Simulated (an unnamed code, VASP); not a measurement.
# CdS in two plane-wave programs, part 2 of 2

Wanted: the spread between two codes on one cell, functional and k mesh.  The structure shown is the end of the VASP relaxation below.

VASP 6.6.1 and the unnamed code.

So far: Set-up; VASP: relaxation, RPBE.

**3. The unnamed code: single point, RPBE**

Level of this step: the unnamed code beside VASP: Kohn-Sham DFT, plane waves, RPBE (unnamed code).

The unnamed code runs on its default PAW (the set named soft_2) files.

The same cell, functional, mesh and smearing now go to the unnamed code, which takes its cutoff from its data sets.

input.yaml reads:

```yaml
crystal:
  lattice:
    - [8.23072293, 0.0, 0.0]
    - [-4.11536147, 7.12801515, 0.0]
    - [0.0, 0.0, 22.20022321]
  atoms:
    - { symbol: S, position: [0.5, 0.0, 0.35720362] }
    - { symbol: S, position: [0.5, 0.5, 0.35720362] }
    - { symbol: S, position: [0.0, 0.0, 0.35720362] }
    - { symbol: S, position: [0.0, 0.5, 0.35720362] }
    - { symbol: S, position: [0.66666667, 0.83333333, 0.53562391] }
    - { symbol: S, position: [0.66666667, 0.33333333, 0.53562391] }
    - { symbol: S, position: [0.16666667, 0.83333333, 0.53562391] }
    - { symbol: S, position: [0.16666667, 0.33333333, 0.53562391] }
    - { symbol: Cd, position: [0.16666667, 0.83333333, 0.39504308] }
    - { symbol: Cd, position: [0.16666667, 0.33333333, 0.39504308] }
    - { symbol: Cd, position: [0.66666667, 0.83333333, 0.39504308] }
    - { symbol: Cd, position: [0.66666667, 0.33333333, 0.39504308] }
    - { symbol: Cd, position: [0.33333333, 0.66666667, 0.539972] }
    - { symbol: Cd, position: [0.33333333, 0.16666667, 0.539972] }
    - { symbol: Cd, position: [0.83333333, 0.66666667, 0.539972] }
    - { symbol: Cd, position: [0.83333333, 0.16666667, 0.539972] }
hamiltonian:
  xc: rpbe
  pseudopotentials: { kind: paw }
kpoints:
  mp_grid: { grid: [2, 2, 1] }
scf:
  occupations: { method: gaussian, width: 0.05 }
  n_extra_bands: 8
efield:
  axis: 3
  dipole_correction: true
  ramp_width: 0.04
output:
  forces: true
  eigenvalues: true
```

On the command line:

```sh
$ dft run input.yaml --threads 4 --pin off --max-ram 9216MiB --backend cpu --events-out ev --progress --plain --runs-dir out
```

Numbers of over 12 decimals in the logs are rounded to 6 here.

The log of the run:

```text
scf.n_extra_bands = 8 over 104 filled bands (N_el = 208.0): the run solves 112 bands
Engine: dft, x86_64-unknown-linux-gnu
Pseudopotentials: kind: paw
Pseudopotential: S, paw, valence charge 6, recommended cutoff 420 eV (normal), S.paw
Pseudopotential: Cd, paw, valence charge 20, recommended cutoff 420 eV (normal), Cd.paw
Functional definition: RPBE
  parameter kappa = 0.804
  parameter beta = 0.066725
  exchange = rpbe_x(kappa = kappa, mu = beta*pi^2/3)
  correlation = pbe_c(beta = beta)
Crystal: 16 atoms, lattice volume = 1302.459 Å³
Basis set: ecut = 420 eV, 25521 PW (Γ), exchange–correlation on 120×120×300 points (8 copies of the dense FFT grid, shifted against one another)
Bands: 112, of which v1, the nominal top of the filled ones, is band 104 counted from 1 (103 counted from 0)
Symmetry: 24 space group operations
Space group: P3m1 (ITA 156), of the structure as read, at distance tolerance 1.1e-4 Å
k-points: 2 of 4
Non-local potential: S, projectors of the file, l = 0: 2, l = 1: 2, l = 2: 2
Non-local potential: Cd, projectors of the file, l = 0: 3, l = 1: 2, l = 2: 2, l = 3: 1
PAW form: soft (Blöchl's): semilocal exchange-correlation on the pseudo side does not see the compensation charge
PAW frozen core: S, regenerated for the run's functional, and the local potential with it (the file was generated under x = pbe(κ = 0.804, μ = 0.219515), c = pbe(β = 0.066725))
PAW frozen core: Cd, regenerated for the run's functional, and the local potential with it (the file was generated under x = pbe(κ = 0.804, μ = 0.219515), c = pbe(β = 0.066725))
PAW one-centre angular grid: S, 110 points (default); XC on 64 Gauss nodes
PAW one-centre angular grid: Cd, 590 points (default); XC on 64 Gauss nodes
Initial density: superposition of atomic densities (neutral atoms: chi_scale 0, normalization atom), corrected by the library's trained network
Initial wavefunctions: pseudopotential atomic-orbital guess
Functional: x = rpbe, c = pbe(β = 0.066725)
SCF iter   1: F=—  HF=-73352.294866 eV  |F-HF|=—  |Δ(HF+E_count)|=         —  Δρ=2.62e-3  dr2=3.71e-1  ethr=1.77e-3  p=0.844 e·Å  D=1.17e-1 V/Å  ΔV_dip=-2.60 eV  dr2_dipole=1.06e-1  V_vac-E_F(+/−)=3.47/6.07 eV  ⟨swp⟩=7.0  Hψ=1006  notcnv=0  defer=3
efield: sawtooth ramp at fractional position 0.9286 (placed from the atoms, in the widest stretch of the axis that holds none; the zero of the levels goes with the place), width 0.0400; the density the first Hamiltonian is built on has a dipole p = 0.844 e·Å; the dipole correction subtracts the counter field D = 1.17e-1 V/Å, which shifts the + side's vacuum level by -2.60 eV against the − side's; the planar-averaged density in the ramp window peaks in size at 3.8e-6 e/Å³
preconditioner: auto → Resta (q_TF=auto, 2.010 Å⁻¹)  ε∞=2.7  [insulator: Δε(μ)=0.306 eV  Ē_g=9.436 eV  σ=0.050 eV  W_gap=1.00  n_scr=188 (ndim 8)  ℏωp=12.3 eV  f_vac=0.661  D(μ)=0.00/eV (n_scr^D=0)  ε∞_Penn≈2.7  vacuum switching on, ρ_ref=6.5e-3 e/Å³]
SCF iter   2: F=—  HF=-73352.333194 eV  |F-HF|=—  |Δ(HF+E_count)|=   3.83e-2  Δρ=2.78e-3  dr2=9.82e-1  ethr=1.78e-4  p=1.114 e·Å  D=1.55e-1 V/Å  ΔV_dip=-3.44 eV  dr2_dipole=2.71e-1  V_vac-E_F(+/−)=2.91/6.35 eV  ⟨swp⟩=3.0  Hψ=410  notcnv=1  defer=5  recentre
preconditioner: auto → LDOS  [metal: Δε(μ)=0.000 eV  Ē_g=9.270 eV  σ=0.050 eV  W_gap=0.00  n_scr=188 (ndim 8)  ℏωp=12.3 eV  f_vac=0.662  D(μ)=11.28/eV (n_scr^D=50)  β→1.0]
SCF iter   3: F=—  HF=-73352.274093 eV  |F-HF|=—  |Δ(HF+E_count)|=   5.91e-2  Δρ=1.61e-3  dr2=2.27e-1  ethr=1.78e-4  p=0.890 e·Å  D=1.24e-1 V/Å  ΔV_dip=-2.75 eV  dr2_dipole=7.77e-2  V_vac-E_F(+/−)=3.41/6.16 eV  ⟨swp⟩=3.0  Hψ=278  notcnv=0  defer=5
SCF iter   4: F=—  HF=-73352.240538 eV  |F-HF|=—  |Δ(HF+E_count)|=   3.36e-2  Δρ=7.34e-4  dr2=5.85e-2  ethr=1.09e-4  p=1.006 e·Å  D=1.40e-1 V/Å  ΔV_dip=-3.10 eV  dr2_dipole=1.75e-2  V_vac-E_F(+/−)=3.20/6.30 eV  ⟨swp⟩=2.0  Hψ=283  notcnv=0  defer=7
SCF iter   5: F=—  HF=-73352.239080 eV  |F-HF|=—  |Δ(HF+E_count)|=   1.46e-3  Δρ=6.43e-4  dr2=6.09e-2  ethr=2.81e-5  p=1.061 e·Å  D=1.47e-1 V/Å  ΔV_dip=-3.27 eV  dr2_dipole=1.70e-2  V_vac-E_F(+/−)=3.09/6.37 eV  ⟨swp⟩=2.0  Hψ=239  notcnv=0  defer=7
SCF iter   6: F=—  HF=-73352.236619 eV  |F-HF|=—  |Δ(HF+E_count)|=   2.46e-3  Δρ=1.08e-4  dr2=1.17e-3  ethr=2.81e-5  p=1.051 e·Å  D=1.46e-1 V/Å  ΔV_dip=-3.24 eV  dr2_dipole=3.28e-4  V_vac-E_F(+/−)=3.12/6.36 eV  ⟨swp⟩=1.0  Hψ=217  notcnv=0  defer=7
SCF iter   7: F=—  HF=-73352.236626 eV  |F-HF|=—  |Δ(HF+E_count)|=   6.77e-6  Δρ=3.00e-5  dr2=2.43e-5  ethr=5.63e-7  p=1.050 e·Å  D=1.46e-1 V/Å  ΔV_dip=-3.24 eV  dr2_dipole=2.51e-6  V_vac-E_F(+/−)=3.12/6.36 eV  ⟨swp⟩=1.5  Hψ=232  notcnv=0  defer=7
SCF iter   8: F=—  HF=-73352.236685 eV  |F-HF|=—  |Δ(HF+E_count)|=   5.88e-5  Δρ=1.54e-5  dr2=7.34e-6  ethr=1.17e-8  p=1.049 e·Å  D=1.46e-1 V/Å  ΔV_dip=-3.24 eV  dr2_dipole=5.46e-7  V_vac-E_F(+/−)=3.13/6.36 eV  ⟨swp⟩=2.5  Hψ=354  notcnv=0  defer=7
SCF iter   9: F=—  HF=-73352.236688 eV  |F-HF|=—  |Δ(HF+E_count)|=   3.42e-6  Δρ=4.44e-6  dr2=6.08e-7  ethr=3.53e-9  p=1.049 e·Å  D=1.46e-1 V/Å  ΔV_dip=-3.24 eV  dr2_dipole=1.19e-8  V_vac-E_F(+/−)=3.13/6.36 eV  ⟨swp⟩=2.0  Hψ=264  notcnv=0  defer=7
SCF iter  10: F=—  HF=-73352.236689 eV  |F-HF|=—  |Δ(HF+E_count)|=   6.72e-7  Δρ=1.79e-6  dr2=1.97e-7  ethr=2.92e-10  p=1.049 e·Å  D=1.46e-1 V/Å  ΔV_dip=-3.24 eV  dr2_dipole=3.33e-8  V_vac-E_F(+/−)=3.13/6.36 eV  ⟨swp⟩=2.0  Hψ=361  notcnv=0  defer=7
SCF iter  11: F=-73352.236689 eV  HF=-73352.236689 eV  |F-HF|=2.50e-8  |Δ(HF+E_count)|=   2.55e-9  Δρ=7.10e-7  dr2=1.10e-8  ethr=4.81e-11  p=1.049 e·Å  D=1.46e-1 V/Å  ΔV_dip=-3.24 eV  dr2_dipole=1.85e-9  V_vac-E_F(+/−)=3.13/6.36 eV  ⟨swp⟩=10.0  Hψ=918  notcnv=0
SCF 1 converged in 11 iterations: F = -73352.236689 eV  dr2 = 1.10e-8
  greatest PAW one-centre occupation: 1.000 electrons in one spin orbital (limit 2), on the Cd atom at site 15 (counted from 0), in its partial waves of l = 0
SCF converged after 11 iterations
Free energy (F): -73352.236689 eV
Harris-Foulkes:  -73352.236689 eV  (|F-HF|=2.50e-8)
Internal energy: -73352.223969 eV  (E = F + TS)
E sigma→0 (E₀):  -73352.230329 eV
Entropy (-TS):   -0.012720 eV (-0.795 meV/atom)
Fermi energy:    -0.891311 eV
Dipole field:    D = 0.145756 V/Å  (p = 1.049126 e·Å, saw-weighted, corrected)
Work function:   Φ+ = 3.1266 eV   Φ− = 6.3624 eV
Levels:          The Fermi level and band energies are counted from a zero that moves with the ramp; work functions are not
--- Per-component energies (eV) ---
  E_band       = -5894.887741
  E_kinetic    = 4891.456644
  E_local      = -161587.812098  (includes V_loc(G=0)·N_el)
  E_nonlocal   = 483.556961
  E_hartree    = 78575.139592
  E_xc         = -2193.527234
  E_vxc        = -2468.273234  (∫ρ·V_xc dr)
  E_paw        = -37559.702947  (= ΣΔE_a)
  E_vpaw       = -4354.798751  (= ΣTr[D̂ρ^β])
  E_aug_tail   = 0.000125  (compensation charges beyond the density's cutoff)
  E_efield     = 0.076458  (sawtooth field / dipole correction)
  E_vefield    = -9.304711  (∫n·V_field dr)
  E_ewald      = 44039.778514
  E_core_change = -1.189983  (= ΣΔE_core)
  E_smearing   = -0.012720  (= −TS)
  E_closure    = -0.000000  (closes the sum)
  Σ components = -73352.236689   (vs F -73352.236689, Δ=0.00e0)
--- Forces (eV/Å), atoms counted from 1 ---
  atom   1  S      0.00000000     0.00000000     0.63734588
  atom   2  S      0.00000000     0.00000000     0.63734588
  atom   3  S      0.00000000     0.00000000     0.63734588
  atom   4  S      0.00000000     0.00000000     0.63734588
  atom   5  S      0.00000000     0.00000000     0.03770305
  atom   6  S      0.00000000     0.00000000     0.03770305
  atom   7  S      0.00000000     0.00000000     0.03770305
  atom   8  S      0.00000000     0.00000000     0.03770305
  atom   9  Cd    -0.00000000    -0.00000000    -0.68571653
  atom  10  Cd    -0.00000000    -0.00000000    -0.68571653
  atom  11  Cd    -0.00000000    -0.00000000    -0.68571653
  atom  12  Cd    -0.00000000    -0.00000000    -0.68571653
  atom  13  Cd    -0.00000000    -0.00000000     0.01066884
  atom  14  Cd    -0.00000000    -0.00000000     0.01066884
  atom  15  Cd    -0.00000000     0.00000000     0.01066884
  atom  16  Cd    -0.00000000    -0.00000000     0.01066884
  max |Σ_I F_I| component: 4.97e-6 eV/Å
--- Band table (eV) ---
  k-point 0: bands = [... 100 lower, -1.8121, -1.8121, -0.9324, -0.9324, -0.8669, 0.9967, 0.9967, 0.9967, ... 4 higher]
  k-point 1: bands = [... 100 lower, -1.7089, -1.7089, -1.4623, -1.4623, 0.5927, 0.5927, 1.5708, 1.5708, ... 4 higher]
```

Wall time 6.3 s (4 threads of Intel Xeon Platinum 8488C (Sapphire Rapids), shared host); peak memory 1.8 GiB; 22 s of CPU time.

Reading the cycles: dr2 is the Hartree energy of the density residual (eV), the measure of convergence; HF is the Harris–Foulkes estimate of the energy, which meets the free energy F at convergence.

**4. Side by side**

Known differences besides the PAW data sets themselves: the data sets hold 208 valence electrons in the unnamed code (default PAW (the set named soft_2) files) and 144 in VASP; the cutoff is 420 eV in the unnamed code and 400 eV in VASP (PREC = Normal, projectors in real space); the unnamed code makes its cores anew for this functional, VASP keeps those of its PBE data sets; VASP leaves aspherical gradient terms in its spheres out (LASPH is not set), the unnamed code keeps them. Total energies have different zeros and are not compared.

Forces on 10 of the 16 atoms, picked by the larger force of the two programs (eV/Å; atoms numbered as in POSCAR):

```tsv
atom	unnamed code x, y, z	VASP x, y, z
S1	0.000, 0.000, 0.637	0.000, 0.000, 0.602
S2	0.000, 0.000, 0.637	0.000, 0.000, 0.602
S3	0.000, 0.000, 0.637	0.000, 0.000, 0.602
S4	0.000, 0.000, 0.637	0.000, 0.000, 0.602
S7	0.000, 0.000, 0.038	0.000, 0.000, 0.028
S8	0.000, 0.000, 0.038	0.000, 0.000, 0.028
Cd9	0.000, 0.000, -0.686	0.000, 0.000, -0.647
Cd10	0.000, 0.000, -0.686	0.000, 0.000, -0.647
Cd11	0.000, 0.000, -0.686	0.000, 0.000, -0.647
Cd12	0.000, 0.000, -0.686	0.000, 0.000, -0.647
```

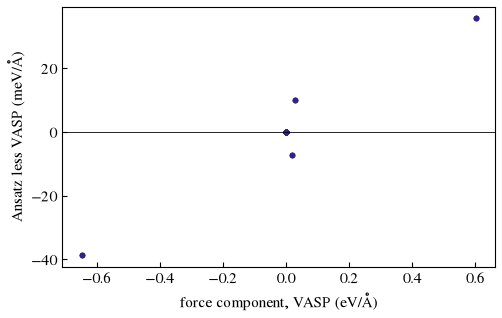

Difference of the force components against their size.

The forces differ by 16 meV/Å r.m.s., which is 6.1 % of the r.m.s. force of 0.26 eV/Å (both taken over all components, held atoms included).

**5. Further runs**

The difference is large enough to ask for its cause, so further runs change the set-up of one program at a time, as the table lists.

```tsv
run	r.m.s. force difference (% of the r.m.s. force)
as above	6.1
cores kept as stored, as VASP does	6.2
The unnamed code's larger PAW set (cutoff 620 eV)	5.3
norm-conserving potentials (cutoff 1071 eV)	7.1
```

**6. Summary of results**

```yaml
r_m_s_force_difference_single_point_rpbe: 6.1 % of the r.m.s. force
```

In words: The r.m.s. force difference is 6.1 % of the r.m.s. force (single point, RPBE), beyond the 3 % picked in this series as the mark of a large difference. For single point, RPBE: no further run halves the r.m.s. force difference; only the unnamed code's side was varied, and the unnamed code's runs with other potentials lie closer to each other than to VASP, which for this quantity points to VASP's side; this was not tested here. Differences of this kind measure data sets and numerical settings, not the functional's error against experiment.

[Lines on the potential files, build, host, timing and source positions are cut from VASP's logs without a mark.]

[Logs are printed without paths, hosts, clocks, repeated set-up lines and the standing remarks that a program may print on its own settings, such as how far it seeks lower states.]

[Hosts, paths, dates, database ids (printed as entryN), source tags and the programs' standing remarks are cut or masked in the printed files.]
